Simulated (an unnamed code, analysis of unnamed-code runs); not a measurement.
# Where V_Cl puts its levels in the gap of AlClO (Pmmn)

Charge states of V_Cl in AlClO (Pmmn), set against the band edges. Model: a cell of 36 host atoms with 1 Cl taken out.

Method: place-levels on PBEsol runs: charge-transition levels and formation energies with image-charge correction and potential alignment at the atomic sites, in the unnamed code.

## Step 1: The structure

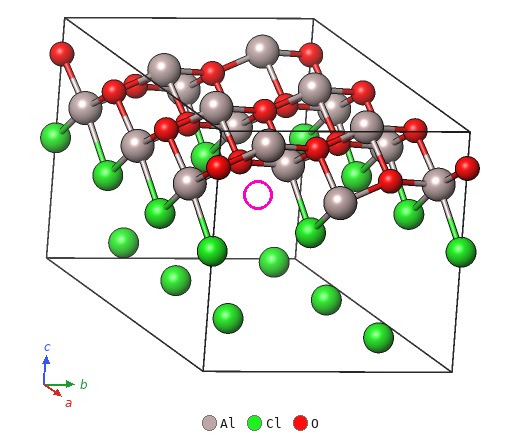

Start, viewed slightly off an axis; aluminium light grey, chlorine green, oxygen red. A ring marks the centre wherever it is empty. Bonds to atoms that aren't drawn are left out. Some periodic images of atoms are drawn too.

The cell holds 35 atoms: 12 Al, 11 Cl and 12 O. Cell: a = 9.417 Å, b = 7.924 Å, c = 8.287 Å, α = 90.0°, β = 90.0°, γ = 66.7°. It derives from AlClO (space group Pmmn). Nearest the centre at fractional (0.500, 0.500, 0.698): Al13 at 2.30 Å, Al24 at 2.30 Å, O23 at 2.89 Å, Cl6 at 3.14 Å, Cl29 at 3.14 Å, O20 at 3.20 Å, O10 at 3.20 Å, O32 at 3.20 Å.

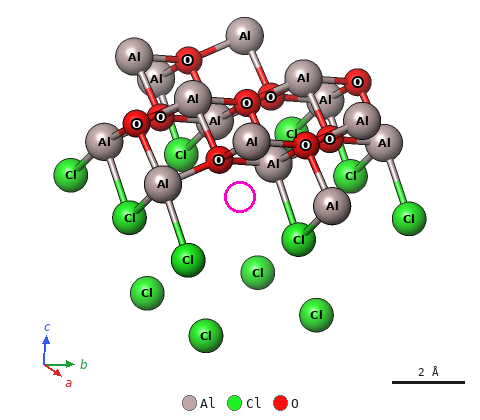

The atoms within 5 Å of the centre. A ring marks the centre wherever it is empty. Bonds to atoms that aren't drawn are left out.

As a file:

```xyz
35
Lattice="9.4166 0.0000 0.0000 3.1389 7.2757 0.0000 0.0000 0.0000 8.2875" Properties=species:S:1:pos:R:3 pbc="T T T"
Al    1.5694    3.6379    7.4646
Al    1.5694    0.0000    7.4646
Al    3.1389    5.4568    0.8229
Al    3.1389    1.8189    0.8229
Cl    0.0000    0.0000    5.7877
Cl    3.1389    3.6379    5.7877
Cl    1.5694    1.8189    2.4998
Cl    4.7083    5.4568    2.4998
O     1.5694    1.8189    7.8999
O     4.7083    5.4568    7.8999
O     0.0000    0.0000    0.3876
O     3.1389    3.6379    0.3876
Al    4.7083    3.6379    7.4646
Al    4.7083    0.0000    7.4646
Al    6.2777    5.4568    0.8229
Al    6.2777    1.8189    0.8229
Cl    3.1389    0.0000    5.7877
Cl    4.7083    1.8189    2.4998
Cl    7.8471    5.4568    2.4998
O     4.7083    1.8189    7.8999
O     7.8471    5.4568    7.8999
O     3.1389    0.0000    0.3876
O     6.2777    3.6379    0.3876
Al    7.8471    3.6379    7.4646
Al    7.8471    0.0000    7.4646
Al    9.4166    5.4568    0.8229
Al    9.4166    1.8189    0.8229
Cl    6.2777    0.0000    5.7877
Cl    9.4166    3.6379    5.7877
Cl    7.8471    1.8189    2.4998
Cl   10.9860    5.4568    2.4998
O     7.8471    1.8189    7.8999
O    10.9860    5.4568    7.8999
O     6.2777    0.0000    0.3876
O     9.4166    3.6379    0.3876
```

Screening for the image-charge correction: ε∞ = (3.43, 2.94, 3.12), ε0 = (9.45, 5.08, 4.65), computed on the host (DFPT, PBEsol, on the LDA cell), and a cell off the functional's own equilibrium shifts the ionic part.

The cell's shortest repeat is 7.9 Å.

## Step 2: Charge states

A transition level is the Fermi level at which two charge states cost the same, so each charge needs its own total energy, at its own relaxed structure.

Each atom starts 0.08 Å or so off its site in a random direction: a symmetric start keeps its symmetry, and would miss off-centre moves and Jahn–Teller distortions. Forces are taken at the zone centre alone. The cell holds 1 electron fewer than the neutral one, with a uniform background that keeps it neutral on the whole.

The sampling was tested on the host first: at the k-points planned (1x1x1 Gamma-centred) its energy lies 0.021 eV an atom from the dense-mesh value, so the final energies take a denser sampling.

One state's input; the others differ in charge, spin, start and seed, and in occupations where the table says so.

File qp1.relax_smeared/input.yaml:

```yaml
crystal:
  lattice:
    - [3.13885122, 0.0, 0.0]
    - [3.13885122, 7.27573412, 0.0]
    - [0.0, 0.0, 8.28747699]
  atoms:
    - { symbol: Al, position: [0.0, 0.5, 0.90070797] }
    - { symbol: Al, position: [0.5, 0.0, 0.90070797] }
    - { symbol: Al, position: [0.25, 0.75, 0.09929203] }
    - { symbol: Al, position: [0.75, 0.25, 0.09929203] }
    - { symbol: Cl, position: [0.0, 0.0, 0.69836152] }
    - { symbol: Cl, position: [0.5, 0.5, 0.69836152] }
    - { symbol: Cl, position: [0.25, 0.25, 0.30163848] }
    - { symbol: Cl, position: [0.75, 0.75, 0.30163848] }
    - { symbol: O, position: [0.25, 0.25, 0.95323127] }
    - { symbol: O, position: [0.75, 0.75, 0.95323127] }
    - { symbol: O, position: [0.0, 0.0, 0.04676873] }
    - { symbol: O, position: [0.5, 0.5, 0.04676873] }
  supercell: [3, 1, 1]
  defects: [{ vacancy: 17 }]
total_charge: 1
basis:
  ecutwfc: 420
  xc_grid: 2
hamiltonian:
  xc: pbesol
kpoints:
  mp_grid: { grid: [1, 1, 1] }
scf:
  occupations: { method: fermi_dirac, width: 0.01 }
  max_iter: 80
output:
  forces: true
  charged_corrections: { epsilon: [3.43, 2.94, 3.12], static_epsilon: [9.45, 5.08, 4.65] }
relax:
  f_tol: 0.01
  max_steps: 80
  random_displacement: { amplitude: 0.08, seed: 7 }
checkpoint:
  write: "../qp1.relax_smeared.run"
  compress: false
  write_wavefunctions: true
  write_every: 100000
```

Command:

```sh
$ dft run input.yaml --threads 4 --pin off --max-ram 7536MiB --backend cpu --events-out ev --progress --plain --runs-dir out
```

The relaxed structure is kept and the sampling changed to a 2×2×2 shifted mesh.

The run of this state that the levels use, under PBEsol:

File qp1.point/input.yaml:

```yaml
crystal:
  checkpoint: "../qp1.relax_smeared.run"
  host: checkpoint
total_charge: 1
basis:
  ecutwfc: 420
  xc_grid: 2
hamiltonian:
  xc: pbesol
kpoints:
  mp_grid: { grid: [2, 2, 2], shift: [0.5, 0.5, 0.5] }
scf:
  occupations: { method: fermi_dirac, width: 0.01 }
  max_iter: 80
output:
  forces: true
  eigenvalues: true
  charged_corrections:
    epsilon: [3.43, 2.94, 3.12]
    static_epsilon: [9.45, 5.08, 4.65]
    defect_position: [0.5, 0.5, 0.698362]
  eigenstates: { localisation: true }
  populations: true
  band_densities: [{ bands: [v1, v1] }, { bands: [c1, c1] }]
  write_density: true
  write_potential: true
  volumetric_format: npy
  elf: true
checkpoint:
  read: "../qp1.relax_smeared.run"
  write: "../qp1.point.run"
  compress: false
  write_wavefunctions: false
  write_every: 100000
```

Relaxations under PBEsol at the zone centre alone; times on 4 threads of Intel Xeon Platinum 8488C (Sapphire Rapids), shared host:

| charge | moment (μB) | occupations | outcome | steps | largest displacement against the far atoms (Å) | time |
| --- | --- | --- | --- | --- | --- | --- |
| +1 | 0 | fermi-dirac | converged | 7 | 0.23 | 7.5 s |
| 0 | 1 | fermi-dirac | converged | 6 | 0.07 | 12 s |

Single points under PBEsol at a 2×2×2 shifted mesh; times on 4 threads of Intel Xeon Platinum 8488C (Sapphire Rapids), shared host:

```
charge  moment (μB)  occupations    outcome  time
    +1            0  fermi-dirac  converged  12 s
     0            1  fermi-dirac  converged  26 s
```

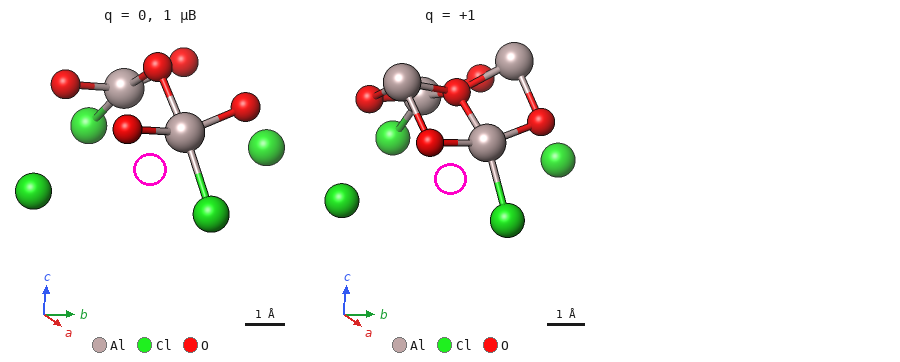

The structures near the centre after relaxation with PBEsol, by charge. A ring marks the centre wherever it is empty. Bonds to atoms that aren't drawn are left out.

Distances (Å) from the ideal centre to the nearest atoms after relaxation with PBEsol:

```
charge  moment (μB)       1.       2.      3.       4.       5.      6.
     0            1  Al 2.27  Al 2.29  O 2.94  Cl 3.05  Cl 3.08  O 3.19
    +1            0  Al 2.49  Al 2.51  O 2.65  Cl 3.01  Cl 3.04  O 3.18
```

## Step 3: Placing the levels, PBEsol

A charged cell interacts with its images and the background, and its potential has another zero than the host's. place-levels removes the first by a point-charge model, screened by the static dielectric constant since the ions have relaxed around the charge, and the second by comparing potentials at atoms far from the defect.

The host is a run of the defect-free crystal in the same cutoffs, grids and k-points, so that basis and sampling errors cancel in part in the differences. Its band edges come from a run of the primitive cell that searches the zone for them. Chemical potentials are energies per atom of Cl (Cl2 molecule), run with the same functional and cutoff.

File levels.point.yaml:

```yaml
host:
  run: host.point.run
  levels_from: { run: edges.point.run }
states: [qp1.point.run, q0_M1.point.run]
geometry_from:
  qp1.point.run: qp1.relax_smeared.run
  q0_M1.point.run: q0_M1.relax_smeared.run
  host.point.run: host.relax.run
chemical_potentials:
  Cl:
    energy: -1060.711994
    dataset: "<sha256 of the dataset>"
epsilon: [3.43, 2.94, 3.12]
static_epsilon: [9.45, 5.08, 4.65]
vertical:
  - { from: qp1.point.run, to: qp1.point_neutral.run }
```

Command:

```sh
$ dft place-levels levels.point.yaml -- --threads 4 --pin off --max-ram 7536MiB
```

Numbers of over 12 decimals in the logs are rounded to 6 here.

What it wrote:

```text
[... repeated set-up lines and file paths are left out, and long positions are rounded to six places ...]
(+1/0) 3.574 eV above the valence edge, 2.081 eV under the conduction edge
formation energy of charge +1: +0.563 eV with the Fermi level at the valence edge
formation energy of charge 0: +4.137 eV with the Fermi level at the valence edge
vertical +1 to 0: no energy, since no alignment is typed
  the change from vertical[0].from (qp1.point.run) to vertical[0].to (qp1.point_neutral.run): by its potential at epsilon [3.43, 2.94, 3.12] it stands at 0.502 0.498 0.785, with an rms radius of about 1.3 Å (1.2 0.3 0.5 Å across the planes of the cell's [...]
  edges by pbesol of host.levels_from (edges.point.run), its mesh sampled to repeats of 28.25 Å (the valence edge +0.109 eV and the conduction edge -0.688 eV from those of the host's own run), gap 5.655 eV; the host is sampled to repeats of 19.22 Å
  the defect's cells are sampled to repeats of 19.22 Å, like sampling
  charge +1: -24752.0089 eV with its correction of +0.027 eV, at epsilon [9.45, 5.08, 4.65], aligned at sites: -0.3750 eV, mean over 22 atomic sites at or beyond 3.96 Å from the defect at [0.5000, 0.5000, 0.6984], with +0.129954 for the charge's moments and [...]
  charge 0: +0.000 eV for its dipole among its images, +0.000 omitted
  of states[0] (qp1.point.run): the far atoms show a dipole or second moment of the defect's charge, for which the correction takes or leaves out 0.13 eV: further moments aren't read, and the relaxed atoms' own pattern can pass for one, so compare a larger [...]
  of states[1] (q0_M1.point.run): its displacements don't fall off away from the defect: farther atoms stand 0.011 Å off the host's places. [...]
  of vertical[0].from (qp1.point.run): its displacements don't fall off away from the defect: farther atoms stand 0.07 Å off the host's places. [...]
  of vertical[0].to (qp1.point_neutral.run): its displacements don't fall off away from the defect: farther atoms stand 0.07 Å off the host's places. [...]
```

Elapsed: 0.16 s, on 4 threads of Intel Xeon Platinum 8488C (Sapphire Rapids), shared host.

Levels between the charges placed, in eV above the valence top:

```
        gap (eV)  (+1/0)
PBEsol      5.65    3.57
```

Corrections by state:

```csv
charge,moment (μB),image terms and alignment (eV),band filling (eV),ε used,"over the lowest of its charge, as the program ranks them, band filling apart (eV)"
+1,0.0,0.027,-,"principal values (4.65, 5.08, 9.45)",0.000
0,1.0,0.000,-,-,0.000
```

The charged structures listed were also run neutral, and place-levels reads from each pair, by the potential or the spins, how wide the charge is by which they differ; that can be the carrier of either run.

```csv
charge,rms radius (Å),spread where it is widest against the cell (Å),wide from (Å),reading
+1,1.3,1.16,1.50,narrow
```

The neutral runs of these pairs need not share the spin of the lowest neutral state, and very wide values only mean spread over the cell.

From the program's caveats on the states, each cut to its opening words:

- charge +1: the far atoms show a dipole or second moment of the defect's charge, for which the correction takes or leaves out 0.13 eV: further moments aren't read, and the [...]
- charge +1: its displacements don't fall off away from the defect: farther atoms stand 0.07 Å off the host's places
- charge 0 (1 μB): its displacements don't fall off away from the defect: farther atoms stand 0.011 Å off the host's places

Chemical potentials of the elements' reference phases, run alike. Formation energies (elemental references), with the Fermi level at the valence top and at the conduction bottom (gap 5.65 eV):

```csv
charge,at valence top (eV),at conduction bottom (eV),correction included (eV)
+1,0.56,6.22,0.03
0,4.14,4.14,0.00
```

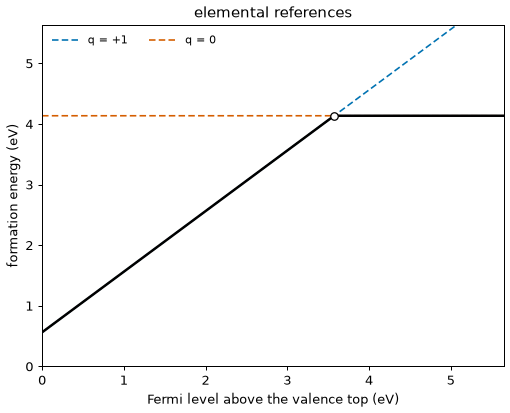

Formation energy against Fermi level; the thick line follows the lowest charge state and circles mark the transition levels.

## Step 4: Effect of the sampling

The relaxations' own energies give the levels at their sampling, for comparison.

File levels.relax_mesh.yaml:

```yaml
host:
  run: host.relax.run
  levels_from: { run: edges.relax.run }
states: [qp1.relax_smeared.run, q0_M1.relax_smeared.run]
chemical_potentials:
  Cl:
    energy: -1060.711994
    dataset: "<sha256 of the dataset>"
```

Command:

```sh
$ dft place-levels levels.relax_mesh.yaml -- --threads 4 --pin off --max-ram 7536MiB
```

What it wrote:

```text
(+1/0) 3.384 eV above the valence edge, 2.271 eV under the conduction edge
formation energy of charge +1: +0.449 eV with the Fermi level at the valence edge
formation energy of charge 0: +3.833 eV with the Fermi level at the valence edge
  edges by pbesol of host.levels_from (edges.relax.run), its mesh sampled to repeats of 28.25 Å (the valence edge +0.199 eV and the conduction edge -0.008 eV from those of the host's own run), gap 5.655 eV; the host is sampled to repeats of 7.92 Å
[... the lines on each state left out ...]
```

Run time: 0.08 s. Hardware: 4 threads.

Levels between neighbouring charges, in eV above the valence top:

```csv
,gap (eV),(+1/0)
the zone centre alone,5.65,3.38
a 2×2×2 shifted mesh,5.65,3.57
```

Going from the zone centre alone to a 2×2×2 shifted mesh moves the levels that carry no band-filling term by up to 0.19 eV and formation energies against the elements by up to 0.30 eV.

## Step 5: Summary of results

```json
{
  "gap of the host": "5.65 eV (PBEsol)",
  "level (plus 1/0)": "3.57 eV above the valence top",
  "lowest of the charges placed, just above the valence top (0.02 eV)": "+1",
  "lowest of the charges placed, just below the conduction bottom (0.02 eV)": "0",
  "lowest formation energy at mid-gap of the charges run, elemental references": "3.39 eV"
}
```

**Reading.** Of the charges placed (0 and +1), the lowest changes at 3.57 eV (+1/0) above the valence top, in a gap of 5.65 eV. Charges above +1 and below 0 were not placed, so these runs say nothing of levels that involve them. States placed: +1 at 0 μB; 0 at 1 μB. Other spin states or structures, where not listed, weren't placed. Going from the zone centre alone to a 2×2×2 shifted mesh moves the levels that carry no band-filling term by up to 0.19 eV and formation energies against the elements by up to 0.30 eV. What this leaves open: the images are only 7.9 Å apart; PBEsol makes the gap too small and tends to spread out bound carriers; where a gas molecule sets a chemical potential or the host's formation energy, its binding is uncorrected; force components of up to 0.20 eV/Å remain in a run at the final settings.

[Logs are printed without paths, hosts, clocks, repeated set-up lines and the standing remarks that a program may print on its own settings, such as how far it seeks lower states.]

[Hosts, paths, dates, database ids (printed as entryN), source tags and the programs' standing remarks are cut or masked in the printed files.]

[Where a table of states has a column of steps, it counts the stored structures, which are thinned; the runs took as many ionic steps or more.]

[A defect's name tells the site on which it was built; relaxed atoms can leave that site.]

[For some hosts the program warned that the k-mesh of the response run may be too coarse for force constants and the static dielectric constant; such warnings are not shown here.]
